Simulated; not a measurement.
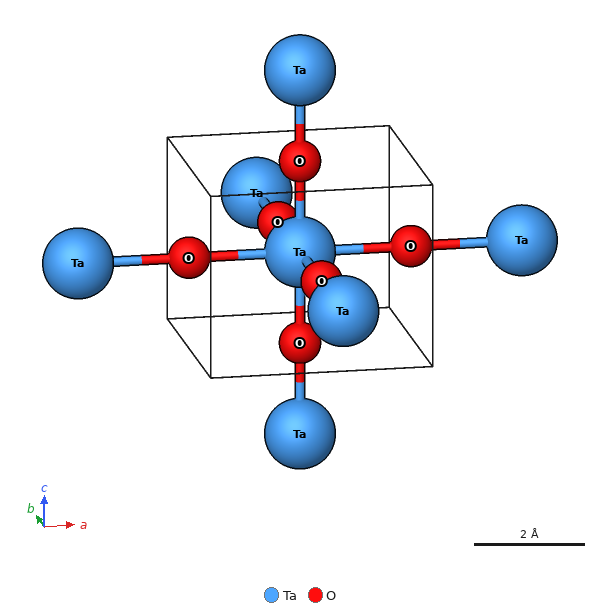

Figure 1. The structure (ball-and-stick view of the cell of the calculation, seen slightly off an axis; bonded neighbours outside the cell are drawn too). An atom can appear more than once, as a periodic image.

Single-point calculation, with input and output: TaO3

TaO3 (P4/mmm, 4 atoms in the cell), computed with DFT PBE, scalar-relativistic, plane waves, PAW, PAW set soft_1, spin-polarised.

The structure derives from a Materials Project entry. Figures and captions count atoms from 1; the log counts them from 0 in places.

### The input
```yaml
crystal:
  lattice:
    - [4.1453464143, 0.0, 0.0]
    - [0.0, 4.1453464143, 0.0]
    - [0.0, 0.0, 3.4555607709]
  atoms:
    - { symbol: Ta, position: [0.5, 0.5, 0.5] }
    - { symbol: O, position: [0.0, 0.5, 0.5], spin: 0.35 }
    - { symbol: O, position: [0.5, 0.5, 0.0], spin: 0.35 }
    - { symbol: O, position: [0.5, 0.0, 0.5], spin: 0.35 }
basis:
  ecutwfc: 520.0
kpoints:
  mp_grid: { grid: [12, 12, 12] }
hamiltonian:
  xc: pbe
  pseudopotentials: { kind: paw, paw: { folder: soft_1 } }
scf:
  occupations: { method: gaussian, width: 0.15 }
output:
  forces: true
  stress: true
  eigenvalues: true
  populations: true
  write_density: true
  write_potential: true
  elf: true
  volumetric_format: npy
magnetization:
  spin_polarized: true
```

Launch command:
```bash
dft run input.yaml --threads 2 --pin off --max-ram 4096MiB --backend cpu --events-out ev --progress --plain --runs-dir out
```

### Output
```
Engine: dft, aarch64-unknown-linux-gnu
Pseudopotentials: kind: paw
Pseudopotential: Ta, paw, valence charge 13, recommended cutoff 420 eV (normal), [file]
Pseudopotential: O, paw, valence charge 6, recommended cutoff 420 eV (normal), [file]
Functional definition: PBE
  parameter kappa = 0.804
  parameter beta = 0.06672455060314922
  exchange = pbe_x(kappa = kappa, mu = beta*pi^2/3)
  correlation = pbe_c(beta = beta)
Crystal: 4 atoms, lattice volume = 59.380 Å³
Basis set: ecut = 520 eV, 1589 PW (Γ), exchange–correlation on 64×64×54 points (8 copies of the dense FFT grid, shifted against one another)
Bands: 21, of which v1, the nominal top of the filled ones, is band 16 counted from 1 (15 counted from 0)
Symmetry: 16 space group operations
Space group: P4/mmm (ITA 123), of the structure as read, at distance tolerance 3.9e-5 Å
Magnetic group: BNS 123.339 (UNI 999), of the structure as read, at distance tolerance 3.9e-5 Å
k-points: 196 of 1728
Non-local potential: Ta, projectors of the file, l = 0: 3, l = 1: 2, l = 2: 2, l = 3: 1
Non-local potential: O, projectors of the file, l = 0: 2, l = 1: 2, l = 2: 1
PAW form: soft (Blöchl's): semilocal exchange-correlation on the pseudo side does not see the compensation charge
PAW one-centre angular grid: Ta, 590 points (default); XC on 64 Gauss nodes
PAW one-centre angular grid: O, 110 points (default); XC on 64 Gauss nodes
Initial density: superposition of atomic densities (chi_scale 0.1, normalization cell, long waves kept (reshape's long-wave potential 0.01 eV rms))
Starting moments: Σ|m| = 1.05 μB on 3 of 4 sites
Initial wavefunctions: pseudopotential atomic-orbital guess
Functional: x = pbe(κ = 0.804, μ = 0.2195149727645171), c = pbe(β = 0.06672455060314922)
SCF iter   1: F=—  HF=-11629.126379 eV  |F-HF|=—  |Δ(HF+E_count)|=         —  Δρ=4.83e-2 (↑3.08e-2 ↓4.83e-2)  dr2=3.54e0  dr2_m=1.15e-1  M=0.937 μB ∫|m|=1.129 μB  β_m=0.30  ethr=3.10e-3  ⟨swp⟩=5.3  Hψ=37805  notcnv=0
Mixer restart at iter 1: flushing history
preconditioner: auto → Kerker (q_TF=auto, 2.448 Å⁻¹)  [metal: Δε(μ)=0.002 eV  Ē_g=11.944 eV  σ=0.150 eV  W_gap=0.01  n_scr=18 (ndim 8)  ℏωp=23.1 eV  f_vac=0.128  D(μ)=2.74/eV (n_scr^D=26)]
spin=Collinear: Kerker preconditioning applied to the charge; magnetization (m = ρ↑ − ρ↓) channel mixes plain (no charge-response kernel on spin).
SCF iter   2: F=—  HF=-11630.708039 eV  |F-HF|=—  |Δ(HF+E_count)|=    1.58e0  Δρ=3.24e-2 (↑2.22e-2 ↓3.24e-2)  dr2=1.53e0  dr2_m=7.60e-2  M=0.975 μB ∫|m|=1.159 μB  β_m=0.53  ethr=3.10e-3  ⟨swp⟩=2.0  Hψ=12967  notcnv=0  defer=377
SCF iter   3: F=—  HF=-11634.369295 eV  |F-HF|=—  |Δ(HF+E_count)|=    3.66e0  Δρ=1.23e-2 (↑1.17e-2 ↓1.23e-2)  dr2=3.44e-1  dr2_m=1.18e-2  M=0.998 μB ∫|m|=1.174 μB  β_m=0.74  ethr=3.10e-3  ⟨swp⟩=2.0  Hψ=15668  notcnv=0  defer=397
SCF iter   4: F=—  HF=-11634.764526 eV  |F-HF|=—  |Δ(HF+E_count)|=   3.95e-1  Δρ=4.02e-3 (↑4.02e-3 ↓3.93e-3)  dr2=4.87e-2  dr2_m=2.52e-4  M=0.999 μB ∫|m|=1.175 μB  β_m=0.87  ethr=1.11e-3  ⟨swp⟩=2.3  Hψ=16388  notcnv=0  defer=396
SCF iter   5: F=—  HF=-11634.772116 eV  |F-HF|=—  |Δ(HF+E_count)|=   7.59e-3  Δρ=1.88e-3 (↑1.29e-3 ↓1.88e-3)  dr2=8.66e-3  dr2_m=3.16e-4  M=0.998 μB ∫|m|=1.177 μB  β_m=0.94  ethr=1.57e-4  ⟨swp⟩=2.4  Hψ=13269  notcnv=0  defer=397
SCF iter   6: F=—  HF=-11634.780157 eV  |F-HF|=—  |Δ(HF+E_count)|=   8.04e-3  Δρ=9.41e-4 (↑9.41e-4 ↓8.86e-4)  dr2=1.58e-3  dr2_m=3.57e-5  M=0.998 μB ∫|m|=1.174 μB  β_m=0.93  ethr=2.79e-5  ⟨swp⟩=2.0  Hψ=13164  notcnv=0  defer=397
SCF iter   7: F=—  HF=-11634.782153 eV  |F-HF|=—  |Δ(HF+E_count)|=   2.00e-3  Δρ=2.65e-4 (↑2.26e-4 ↓2.65e-4)  dr2=1.21e-4  dr2_m=9.10e-6  M=0.998 μB ∫|m|=1.173 μB  β_m=0.96  ethr=5.11e-6  ⟨swp⟩=2.0  Hψ=12868  notcnv=0  defer=397
SCF iter   8: F=—  HF=-11634.782561 eV  |F-HF|=—  |Δ(HF+E_count)|=   4.08e-4  Δρ=1.31e-4 (↑5.90e-5 ↓1.31e-4)  dr2=1.76e-5  dr2_m=1.88e-6  M=0.998 μB ∫|m|=1.173 μB  β_m=0.98  ethr=3.92e-7  ⟨swp⟩=2.0  Hψ=12289  notcnv=0  defer=396
SCF iter   9: F=—  HF=-11634.781998 eV  |F-HF|=—  |Δ(HF+E_count)|=   5.63e-4  Δρ=5.83e-5 (↑5.01e-5 ↓5.83e-5)  dr2=5.08e-6  dr2_m=2.38e-7  M=0.998 μB ∫|m|=1.172 μB  β_m=0.99  ethr=5.68e-8  ⟨swp⟩=2.0  Hψ=13900  notcnv=0  defer=396
SCF iter  10: F=—  HF=-11634.782002 eV  |F-HF|=—  |Δ(HF+E_count)|=   3.62e-6  Δρ=2.64e-5 (↑1.63e-5 ↓2.64e-5)  dr2=7.15e-7  dr2_m=5.72e-8  M=0.998 μB ∫|m|=1.172 μB  β_m=1.00  ethr=1.64e-8  ⟨swp⟩=2.0  Hψ=12760  notcnv=0  defer=396
SCF iter  11: F=—  HF=-11634.782002 eV  |F-HF|=—  |Δ(HF+E_count)|=   2.61e-7  Δρ=8.82e-6 (↑4.64e-6 ↓8.82e-6)  dr2=4.10e-8  dr2_m=9.07e-9  M=0.998 μB ∫|m|=1.172 μB  β_m=1.00  ethr=2.31e-9  ⟨swp⟩=2.0  Hψ=12642  notcnv=0  defer=396
SCF iter  12: F=-11634.782002 eV  HF=-11634.782002 eV  |F-HF|=1.00e-8  |Δ(HF+E_count)|=   4.94e-8  Δρ=4.14e-6 (↑1.27e-6 ↓4.14e-6)  dr2=1.50e-8  dr2_m=1.53e-9  M=0.998 μB ∫|m|=1.172 μB  ethr=1.32e-10  ⟨swp⟩=11.2  Hψ=55662  notcnv=0
SCF 1 converged in 12 iterations: F = -11634.782002 eV  dr2 = 1.50e-8
  greatest PAW one-centre occupation: 1.000 electrons in one spin orbital (limit 2), on the Ta atom at site 0 (counted from 0), in its partial waves of l = 0
```

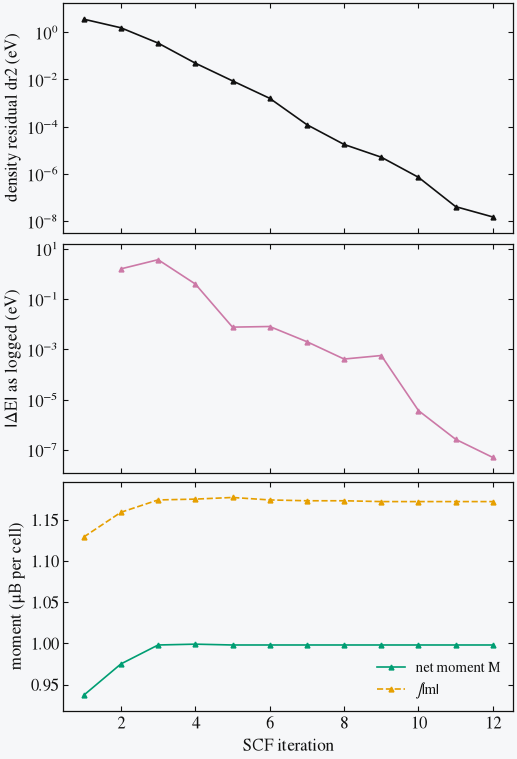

Figure 2. Convergence of the self-consistent field: density residual dr2, size of the energy change and magnetic moment against the SCF iteration. The residual falls at every step. The net moment stays at 1.0 μB per cell.

```
SCF converged after 12 iterations
Magnetization: 0.9981 μB (15.9990 up, 15.0010 down)
Absolute magnetization: 1.1726 μB (∫|ρ↑−ρ↓|, with the PAW one-centre terms)
Spin contamination: 0.0089 ħ² per cell (⟨S²⟩ above its minimum at these occupations)
Per-site moments (μB) at R_I (Å): [(-0.023314554924377145, 0.712709408998125), (0.4259562197770419, 0.854977697949375), (0.11197498119654328, 0.712709408998125), (0.42595621977704207, 0.854977697949375)]
Free energy (F): -11634.782002 eV
Harris-Foulkes:  -11634.782002 eV  (|F-HF|=1.00e-8)
Internal energy: -11634.746520 eV  (E = F + TS)
E sigma→0 (E₀):  -11634.764261 eV
Entropy (-TS):   -0.035482 eV (-8.871 meV/atom)
Fermi energy:    4.640466 eV
--- Per-component energies (eV) ---
  E_band       = -336.309447
  E_kinetic    = 895.324530
  E_local      = -2607.732537  (includes V_loc(G=0)·N_el)
  E_nonlocal   = 151.251937
  E_hartree    = 981.415243
  E_xc         = -533.151317
  E_vxc        = -503.502964  (∫ρ·V_xc dr)
  E_paw        = -8794.425124  (= ΣΔE_a)
  E_vpaw       = -234.480215  (= ΣTr[D̂ρ^β])
  E_aug_tail   = 0.000621  (compensation charges beyond the density's cutoff)
  E_ewald      = -1727.429873
  E_smearing   = -0.035482  (= −TS)
  E_closure    = 0.000000  (closes the sum)
  Σ components = -11634.782002   (vs F -11634.782002, Δ=0.00e0)
--- Forces (eV/Å), atoms counted from 1 ---
  atom   1  Ta     0.00000000     0.00000000     0.00000000
  atom   2  O      0.00000000     0.00000000     0.00000000
  atom   3  O      0.00000000    -0.00000000     0.00000000
  atom   4  O     -0.00000000     0.00000000     0.00000000
  max |Σ_I F_I| component: 1.26e-29 eV/Å
--- Stress (GPa, compression-positive) ---
      -13.752292       0.000000       0.000000
        0.000000     -13.752292       0.000000
        0.000000       0.000000     102.188192
  P = ⅓ Tr σ = 24.8945 GPa (248.945 kbar)
--- Band table (eV; the first three rows and the last of 392) ---
  k-point 0 ↑: bands = ["-62.2688", "-29.4860", "-28.7581", "-28.7581", "-14.5972", "-12.3546", "-11.9902", "1.4828", "1.4828", "3.2159", "3.2159", "3.2263", "3.7743", "3.7743", "3.9290", "4.4925", "7.5685", "7.6525", "7.6525", "10.5561", "10.9261"]
  k-point 1 ↑: bands = ["-62.2688", "-29.5187", "-28.7562", "-28.7562", "-14.4161", "-12.3479", "-11.9858", "1.3806", "1.3806", "3.0297", "3.0971", "3.0971", "3.7638", "3.7638", "3.8848", "4.0639", "7.5832", "8.0311", "8.0311", "10.7033", "10.9346"]
  k-point 2 ↑: bands = ["-62.2687", "-29.6065", "-28.7510", "-28.7510", "-13.8962", "-12.3279", "-11.9737", "1.0822", "1.0822", "2.0932", "2.8855", "2.8855", "3.4331", "3.7587", "3.7587", "3.7664", "7.6237", "8.9669", "8.9669", "10.9571", "11.0830"]
  k-point 195 ↓: bands = ["-62.3041", "-29.9570", "-28.8381", "-28.8381", "-10.6647", "-10.5753", "-10.5753", "-2.9886", "-0.7076", "-0.7076", "0.1356", "0.2675", "1.7819", "4.9360", "4.9360", "5.4019", "11.0078", "13.3296", "13.3296", "14.1522", "16.1700"]
--- Löwdin populations: 4 sites ---
  site symbol       q [e]    m [muB]
     0     Ta     11.2835    -0.1207
     1      O      6.5614     0.4988
     2      O      6.4549     0.1276
     3      O      6.5614     0.4988
  spilling = 0.004476 (of n_electrons = 31.000000)
```

### File populations.tsv
```
# site	symbol	l	j	q_up	q_dn
# orbitals = lowdin
# n_electrons = 31.000000
# spilling = 0.004476
0	Ta	0_5S	-	0.975763	0.975532
0	Ta	0_6S	-	0.230135	0.239149
0	Ta	1_5P	-	2.991688	2.989387
0	Ta	2_5D	-	1.383810	1.498030
1	O	0_2S	-	0.898389	0.892724
1	O	1_2P	-	2.631731	2.138602
2	O	0_2S	-	0.836536	0.834903
2	O	1_2P	-	2.454720	2.328705
3	O	0_2S	-	0.898389	0.892724
3	O	1_2P	-	2.631731	2.138602
```

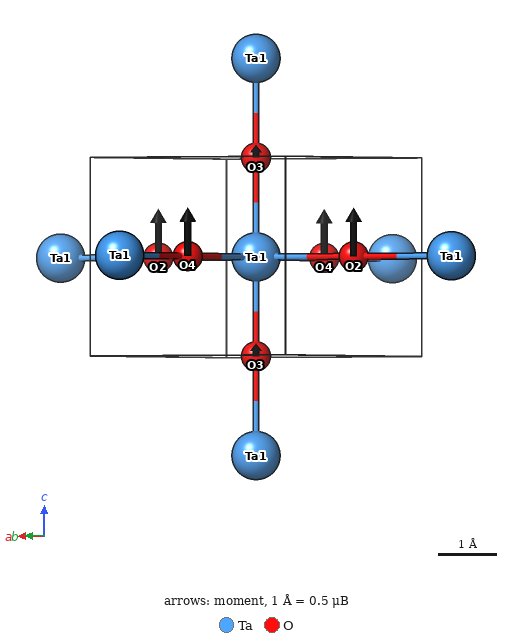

Figure 3. Magnetic moments of the sites as black arrows (ball-and-stick view of the cell of the calculation, seen at an oblique angle; bonded neighbours outside the cell are drawn too; atoms are numbered from 1 in the order of the input); small moments hardly show. The run is collinear, so the axis drawn is arbitrary. Site moments: O2, O4 (0.43 μB); O3 (0.11 μB). They are counted near the atoms and needn't add up to the moment of the cell.

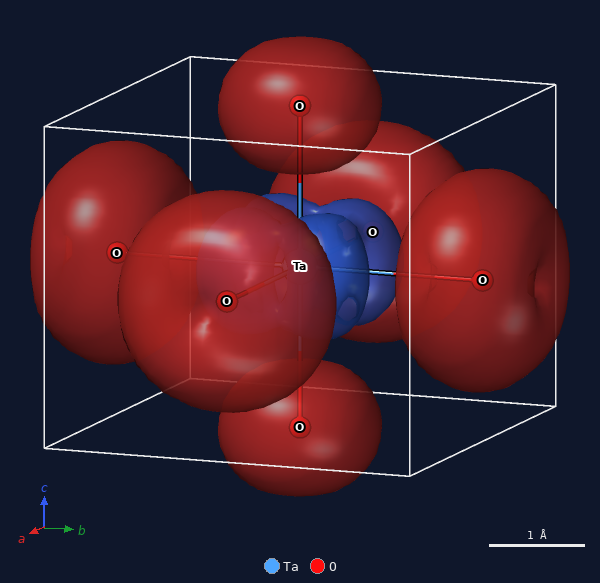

Figure 4. Isosurfaces of the spin density (up minus down) at +0.01 (red) and −0.01 e/Å³ (blue), seen slightly off an axis. Sticks mark near contacts. The outline is the cell set on symmetry axes. The cell of the calculation (4 atoms) carries 1.0 μB net. In a PAW calculation such maps are meaningful between the atoms, not at the nuclei.

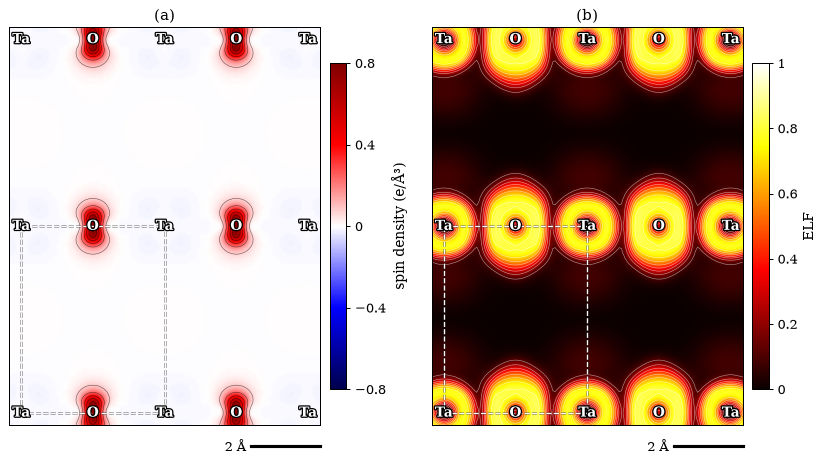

Figure 5. (a) spin density; (b) ELF on the (101) plane of the conventional cell. The strong features right at Ta lie inside the PAW spheres (semicore, d or f shells) and say nothing about bonding. The cell of the calculation (4 atoms) carries 1.0 μB net.

### Results in brief

- outcome: converged
- space group (tolerance 0.01 Å): P4/mmm (123)
- electrons treated: 31
- free energy: −11634.7820 eV
- Fermi energy: 4.640 eV
- gap on the k-point mesh: none (metallic)
- net moment of the cell: 1.00 μB
- integrated absolute moment: 1.17 μB
- pressure: 24.89 GPa
- largest force (length of the vector): under 0.001 eV/Å
- hardware: 2 threads of Arm Neoverse N1, 98 GiB of memory available, shared host
- wall time: 56 s (CPU time 1.8 min)
- peak memory: 0.68 GiB

### Remarks

Spin–orbit coupling is left out, which matters for Ta.
